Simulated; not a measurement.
# ZnGeP₂ seen along its three axes

ZnGeP₂ (space group P4̄m2, No. 115), with a = 3.770 Å and c = 5.392 Å. The picture shows the structure after relaxing cell and atoms with LDA.

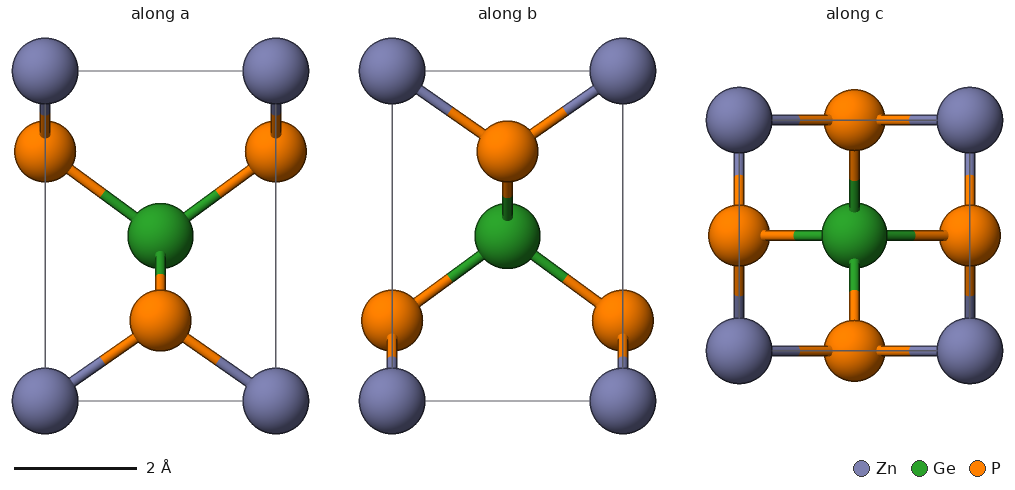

Down c the outline of the cell is a square, 3.77 Å on a side. The other two views show the cell's height c = 5.39 Å.

Atoms that lie behind one another merge in such a view: the 13 balls drawn show at 8 places down a, 8 places down b and 9 places down c.

The structure is taken as given: this run doesn't tell whether it is the form that the compound takes at room conditions.

Run time: 17 s on 4 threads of AMD EPYC 9R14 (Zen 4), shared host (cell relaxation, LDA, ZnGeP2, 4 atoms, k-mesh 8×8×6, cutoff 420 eV).
